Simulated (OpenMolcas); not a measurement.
# Run report: V³⁺, multiconfigurational calculation

V³⁺, among 3 point charges of −1.5 e at 2.12 Å, trigonal planar (D3h), whose field is part of the energies. Computed at this level: state-averaged CASSCF, active space 2 electrons in the shell 3d, basis ANO-RCC-VDZP, DKH2 scalar Hamiltonian, spin-orbit coupling by RASSI with atomic mean-field integrals (OpenMolcas).

Summary:

- outcome: converged
- energy of the lowest spin-free term: −949.76335 hartree
- energy of the lowest spin-orbit level: −949.76410 hartree
- largest spread among components of a term: 0.0 cm⁻¹
- hardware: 1 thread of Intel Xeon (Sapphire Rapids), 288 GiB of memory available, shared host
- wall time: 7.8 s

Notes:

Without dynamic correlation the splittings between terms come out too large, often by 20 to 50 %. Limits: point charges lack covalency, field too small at true ligand charges.

The input:
```
&GATEWAY
Coord
1

V 0.0 0.0 0.0
Basis=ANO-RCC-VDZP
Group=NoSym
NoMove
AngMom=0.0 0.0 0.0
AMFI
XField
3 Angstrom 0
2.120000 0.000000 0.000000 -1.500000
-1.060000 1.835974 0.000000 -1.500000
-1.060000 -1.835974 0.000000 -1.500000
&SEWARD
&RASSCF
FileOrb=start.orb
Symmetry=1
Spin=3
nActEl=2 0 0
Inactive=9
Ras2=5
CIRoot=10 10 1
SDav=10
CIMx=300
Iter=120 100
PrWF=0.3
OrbListing=Nothing
MaxOrb=0
>>> COPY $Project.JobIph JOB001
&RASSCF
FileOrb=start.orb
Symmetry=1
Spin=1
nActEl=2 0 0
Inactive=9
Ras2=5
CIRoot=15 15 1
SDav=15
CIMx=300
Iter=120 100
PrWF=0.3
OrbListing=Nothing
MaxOrb=0
>>> COPY $Project.JobIph JOB002
&RASSI
NrOfJobIphs=2 10 15
1 2 3 4 5 6 7 8 9 10
1 2 3 4 5 6 7 8 9 10 11 12 13 14 15
IphNames
JOB001
JOB002
EJob
SpinOrbit
DIPRint=1.0
SOCoupling=1000.0
Subsets=2
Property=9
'ANGMOM' 1 'ANGMOM' 2 'ANGMOM' 3 'MLTPL  1' 1 'MLTPL  1' 2 'MLTPL  1' 3
'AMFI' 1 'AMFI' 2 'AMFI' 3
SOProperty=3
'ANGMOM' 1 'ANGMOM' 2 'ANGMOM' 3
```

The file start.orb holds starting orbitals from an earlier step. A driver script formed the levels outside the program, from RASSI's spin-orbit matrix and the active-space energies, averaged over the components of each term or state.

Command:
```bash
OMP_NUM_THREADS=1 MOLCAS_MEM=1689 MOLCAS_PROJECT=a pymolcas a.inp > a.log  # once for each step of the input, in one work folder
```

The program's output (extracts):
```
--- SEWARD ---
Basis set label: V.ANO-RCC...5S4P2D1F.

      Electronic valence basis set:
      ------------------
      Associated Effective Charge  23.000000 au
      Associated Actual Charge     23.000000 au
      Nuclear Model: Point charge

      Shell  nPrim  nBasis  Cartesian Spherical Contaminant
         s      21       5        X
         p      15       4        X
         d      10       2                 X
         f       6       1                 X
                  Relativistic Douglas-Kroll-Hess integrals:
                    - DKH order of Hamiltonian: 2
                    - DKH order of Properties : 0
                  Atomic mean-field integrals
--- RASSCF ---
Wave function specifications:
      -----------------------------

      Number of closed shell electrons          18
      Number of electrons in active shells       2
      Max number of holes in RAS1 space          0
      Max nr of electrons in RAS3 space          0
      Number of inactive orbitals                9
      Number of active orbitals                  5
      Number of secondary orbitals              20
      Spin quantum number                      1.0
      State symmetry                             1
Orbital specifications:
      -----------------------

      Symmetry species                           1
                                                 a
      Frozen orbitals                            0
      Inactive orbitals                          9
      Active orbitals                            5
      RAS1 orbitals                              0
      RAS2 orbitals                              5
      RAS3 orbitals                              0
      Secondary orbitals                        20
      Deleted orbitals                           0
      Number of basis functions                 34
      Number of CSFs                            10
      Number of root(s) required                10
      Iter CI   SX   CI       RASSCF       Energy    max ROT     max BLB   max BLB  Level Ln srch  Step   QN
          iter iter root      energy       change     param      element    value   shift minimum  type update
 Nr of preliminary CI iterations:   1
        1   1    8    0  -949.55477280    0.00E+00  -2.44E-01*   7  20 1 -3.36E-01*  0.14   0.00    SX    NO
        2   1    7    0  -949.72294989   -1.68E-01* -3.04E-02    9  22 1  1.25E-01*  0.32   0.00    SX    NO
        3   1    7    0  -949.72913181   -6.18E-03* -1.15E-02    7  20 1 -1.03E-02*  0.28   0.00    SX    NO
        4   1    6    0  -949.72938785   -2.56E-04* -1.73E-03    9  22 1  5.70E-03*  0.29   0.00    SX    NO
        5   1    5    0  -949.72940160   -1.37E-05* -4.83E-04    7  20 1 -7.74E-04*  0.29   0.83    QN   YES
        6   1    4    0  -949.72940243   -8.33E-07*  7.40E-05    7  14 1  1.21E-04*  0.29   1.05    QN   YES
        7   1    4    0  -949.72940245   -1.75E-08*  2.37E-05    7  14 1  4.17E-05   0.29   1.17    QN   YES
        8   1    3    0  -949.72940245   -1.72E-09   6.83E-06    9  22 1 -7.62E-06   0.29   1.00    QN   YES
      Convergence after  8 iterations
        9   1    3    0  -949.72940245   -8.29E-11   6.83E-06    9  22 1 -2.44E-06   0.29   1.00    QN   YES
      Natural orbitals and occupation numbers for root  1
      sym 1:   0.076156   0.923844  -0.000000   0.923844   0.076156
      Natural orbitals and occupation numbers for root  2
      sym 1:  -0.000000   0.197076   0.802924   0.802924   0.197076
      Natural orbitals and occupation numbers for root  3
      sym 1:  -0.000000   0.802924   0.802924   0.197076   0.197076
::    RASSCF root number  1 Total energy:   -949.76335332
::    RASSCF root number  2 Total energy:   -949.75979835
::    RASSCF root number  3 Total energy:   -949.75979835
::    RASSCF root number  4 Total energy:   -949.74978537
::    RASSCF root number  5 Total energy:   -949.74978537
::    RASSCF root number  6 Total energy:   -949.74471782
::    RASSCF root number  7 Total energy:   -949.74471426
::    RASSCF root number  8 Total energy:   -949.68563092
::    RASSCF root number  9 Total energy:   -949.68563092
::    RASSCF root number 10 Total energy:   -949.65080983
--- RASSCF ---
Wave function specifications:
      -----------------------------

      Number of closed shell electrons          18
      Number of electrons in active shells       2
      Max number of holes in RAS1 space          0
      Max nr of electrons in RAS3 space          0
      Number of inactive orbitals                9
      Number of active orbitals                  5
      Number of secondary orbitals              20
      Spin quantum number                      0.0
      State symmetry                             1
Orbital specifications:
      -----------------------

      Symmetry species                           1
                                                 a
      Frozen orbitals                            0
      Inactive orbitals                          9
      Active orbitals                            5
      RAS1 orbitals                              0
      RAS2 orbitals                              5
      RAS3 orbitals                              0
      Secondary orbitals                        20
      Deleted orbitals                           0
      Number of basis functions                 34
      Number of CSFs                            15
      Number of root(s) required                15
      Iter CI   SX   CI       RASSCF       Energy    max ROT     max BLB   max BLB  Level Ln srch  Step   QN
          iter iter root      energy       change     param      element    value   shift minimum  type update
 Nr of preliminary CI iterations:   1
        1   1    7    0  -949.65715311    0.00E+00  -1.69E-02   11  24 1 -6.79E-03*  0.29   0.00    SX    NO
        2   1    6    0  -949.65776882   -6.16E-04*  1.12E-03    8  21 1 -7.69E-03*  0.27   0.00    SX    NO
        3   1    5    0  -949.65779567   -2.68E-05*  8.19E-04    3  22 1 -6.47E-04*  0.28   0.00    SX    NO
        4   1    5    0  -949.65779698   -1.31E-06*  1.12E-04    8  21 1 -3.62E-04*  0.27   0.00    SX    NO
        5   1    4    0  -949.65779705   -6.72E-08* -3.66E-05    3  22 1 -3.37E-05   0.27   0.89    QN   YES
        6   1    3    0  -949.65779705   -3.82E-09   4.12E-06    8  10 1  3.72E-06   0.27   1.10    QN   YES
      Convergence after  6 iterations
        7   1    3    0  -949.65779705   -6.14E-11   4.12E-06    8  10 1  1.06E-06   0.27   1.10    QN   YES
      Natural orbitals and occupation numbers for root  1
      sym 1:   0.000000   0.722088   0.277911   0.722088   0.277914
      Natural orbitals and occupation numbers for root  2
      sym 1:   0.000000   0.722088   0.278147   0.722088   0.277678
      Natural orbitals and occupation numbers for root  3
      sym 1:   0.198821   1.602038   0.000161   0.000161   0.198821
::    RASSCF root number  1 Total energy:   -949.69903814
::    RASSCF root number  2 Total energy:   -949.69903814
::    RASSCF root number  3 Total energy:   -949.69485830
::    RASSCF root number  4 Total energy:   -949.69439829
::    RASSCF root number  5 Total energy:   -949.69439829
::    RASSCF root number  6 Total energy:   -949.67135176
::    RASSCF root number  7 Total energy:   -949.66850442
::    RASSCF root number  8 Total energy:   -949.66850442
::    RASSCF root number  9 Total energy:   -949.66241077
::    RASSCF root number 10 Total energy:   -949.66241077
::    RASSCF root number 11 Total energy:   -949.64840393
::    RASSCF root number 12 Total energy:   -949.64834687
::    RASSCF root number 13 Total energy:   -949.62216453
::    RASSCF root number 14 Total energy:   -949.62216453
::    RASSCF root number 15 Total energy:   -949.51096259
--- RASSI ---
SPIN-FREE ENERGIES:
  (Shifted by EMIN (a.u.) =       -949.7633533244)

 SF State       Relative EMIN(au)   Rel lowest level(eV)    D:o, cm**(-1)      L_eff

     1             0.0000000000        0.0000000000              0.0000         2.9
     2             0.0035549736        0.0967357607            780.2265         2.9
     3             0.0035549736        0.0967357607            780.2265         2.9
     4             0.0135679541        0.3692028390           2977.8217         3.0
     5             0.0135679554        0.3692028753           2977.8220         3.0
     6             0.0186355008        0.5070978107           4090.0197         3.0
     7             0.0186390621        0.5071947173           4090.8013         3.0
    11             0.0643151829        1.7501052846          14115.5511         2.2
    12             0.0643151829        1.7501052846          14115.5511         2.2
    13             0.0684950231        1.8638445297          15032.9199         2.7
    14             0.0689550383        1.8763621798          15133.8816         2.7
    15             0.0689550383        1.8763621798          15133.8816         2.7
     8             0.0777224071        2.1149344400          17058.0967         1.1
     9             0.0777224080        2.1149344637          17058.0968         1.1
    16             0.0920015642        2.5034900991          20192.0094         3.5
    17             0.0948489025        2.5809701214          20816.9279         3.6
    18             0.0948489034        2.5809701456          20816.9281         3.6
    19             0.1009425580        2.7467869347          22154.3307         3.9
    20             0.1009425590        2.7467869616          22154.3309         3.9
    10             0.1125434954        3.0624645240          24700.4422         1.1
    21             0.1149493941        3.1279323617          25228.4759         4.0
    22             0.1150064537        3.1294850317          25240.9990         4.0
    23             0.1411887927        3.8419427727          30987.3582         4.0
    24             0.1411887927        3.8419427727          30987.3582         4.0
    25             0.2523907365        6.8679018151          55393.3638         0.2
     Dipole printing threshold changed to   1.00000000E+00

++ Dipole transition strengths (spin-free states):
   -----------------------------------------------
     for osc. strength at least  1.00000000E+00

  ( Max oscillator strength is only    1.5352698793481837E-006 )
--
Eigenvalues of complex Hamiltonian:
   -----------------------------------
  (Shifted by EMIN (a.u.) =       -949.7633533244)

 SO State       Relative EMIN(au)   Rel lowest level(eV)    D:o, cm**(-1)     J-value

     1            -0.0007439962        0.0000000000              0.0000         2.4
     2            -0.0003716690        0.0101315381             81.7164         2.7
     3            -0.0003716690        0.0101315378             81.7164         2.7
     4             0.0030580416        0.1034587177            834.4508         2.9
     5             0.0037568277        0.1224736567            987.8167         3.6
     6             0.0037749134        0.1229657945            991.7860         3.3
     7             0.0037749134        0.1229657948            991.7860         3.3
     8             0.0039194270        0.1268982104           1023.5031         2.8
     9             0.0039194270        0.1268982096           1023.5031         2.8
    10             0.0126751264        0.3651529281           2945.1570         2.7
    11             0.0126751264        0.3651529281           2945.1570         2.7
    12             0.0134776041        0.3869894579           3121.2805         2.6
    13             0.0134776053        0.3869894908           3121.2807         2.6
    14             0.0143972102        0.4120132156           3323.1107         2.3
    15             0.0143973455        0.4120168966           3323.1404         2.3
    16             0.0173142376        0.4913895747           3963.3242         2.0
    17             0.0173142375        0.4913895722           3963.3242         2.0
    18             0.0187964250        0.5317219478           4288.6267         2.1
    19             0.0187998564        0.5318153216           4289.3798         2.1
    20             0.0201150916        0.5676046957           4578.0406         1.6
    21             0.0201150916        0.5676046957           4578.0406         1.6
    22             0.0642618816        1.7689000480          14267.1411         1.4
    23             0.0642618816        1.7689000481          14267.1411         1.4
    24             0.0684701481        1.8834128141          15190.7488         2.7
    25             0.0688824004        1.8946307707          15281.2277         2.5
    26             0.0688824004        1.8946307704          15281.2277         2.5
    27             0.0772015889        2.1210074219          17107.0786         1.1
    28             0.0772195754        2.1214968589          17111.0261         1.1
    29             0.0777785898        2.1367084161          17233.7156         1.4
    30             0.0777785906        2.1367084394          17233.7158         1.4
    31             0.0783155274        2.1513192324          17351.5598         1.1
    32             0.0783155274        2.1513192325          17351.5598         1.1
    33             0.0920144513        2.5240859422          20358.1261         3.5
    34             0.0948730711        2.6018729504          20985.5206         3.4
    35             0.0948730720        2.6018729745          20985.5208         3.4
    36             0.1009657441        2.7676630280          22322.7078         3.4
    37             0.1009657451        2.7676630549          22322.7080         3.4
    38             0.1125805754        3.0837186874          24871.8686         1.4
    39             0.1125805754        3.0837186874          24871.8686         1.4
    40             0.1125830210        3.0837852371          24872.4053         1.7
    41             0.1149589787        3.1484383399          25393.8678         2.8
Weights of the five most important spin-orbit-free states for each spin-orbit state.

 SO State  Total energy (au)           Spin-free states, spin, and weights
 -------------------------------------------------------------------------------------------------------
    1        -0.000744       1 1.0  0.8375    2 1.0  0.0811    3 1.0  0.0811   13 0.0  0.0001   16 0.0  0.0001
    2        -0.000372       1 1.0  0.9135    3 1.0  0.0857    4 1.0  0.0003    5 1.0  0.0003   14 0.0  0.0002
    3        -0.000372       1 1.0  0.9135    2 1.0  0.0857    4 1.0  0.0003    5 1.0  0.0003   15 0.0  0.0002
    4         0.003058       2 1.0  0.5000    3 1.0  0.5000    8 1.0  0.0000    9 1.0  0.0000    6 1.0  0.0000
    5         0.003757       3 1.0  0.4186    2 1.0  0.4186    1 1.0  0.1624   13 0.0  0.0003   16 0.0  0.0000
    6         0.003775       3 1.0  0.9002    1 1.0  0.0863    4 1.0  0.0067    5 1.0  0.0067   18 0.0  0.0001
    7         0.003775       2 1.0  0.9002    1 1.0  0.0863    4 1.0  0.0067    5 1.0  0.0067   17 0.0  0.0001
    8         0.003919       3 1.0  0.4937    2 1.0  0.4937    5 1.0  0.0124   11 0.0  0.0002    6 1.0  0.0000
    9         0.003919       2 1.0  0.4937    3 1.0  0.4937    4 1.0  0.0124   12 0.0  0.0002    6 1.0  0.0000
   10         0.012675       4 1.0  0.4928    5 1.0  0.4928    3 1.0  0.0140   14 0.0  0.0003    1 1.0  0.0001
   11         0.012675       4 1.0  0.4928    5 1.0  0.4928    2 1.0  0.0140   15 0.0  0.0003    1 1.0  0.0001
   12         0.013478       4 1.0  0.9366    6 1.0  0.0255    7 1.0  0.0255    3 1.0  0.0061    2 1.0  0.0061
```

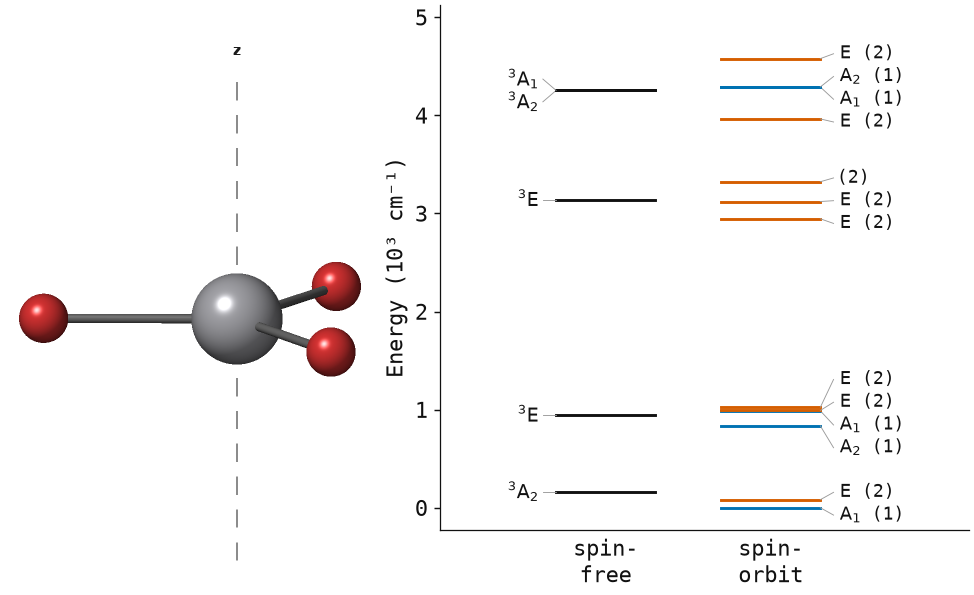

V³⁺ (3d²) among 3 point charges of −1.5 e at 2.12 Å, arranged as: trigonal planar (D3h), with its levels. Labels give the representation in O, Td, D4 or D3 as the site allows (double group for half-integer spin) where it could be assigned and, in brackets, the degeneracy; spin-free states, where drawn, share the zero of the spin-orbit levels. The ground level is A₁, non-degenerate, 100 % from states of spin multiplicity 3. The next level lies at 82 cm⁻¹ (E). The lowest spin-free state is ³A₂, from the free-ion F term; of the same spin there follow at 780 cm⁻¹ (³E), 2,980 cm⁻¹ (³E) and 4,090 cm⁻¹ (³A₂) above it.
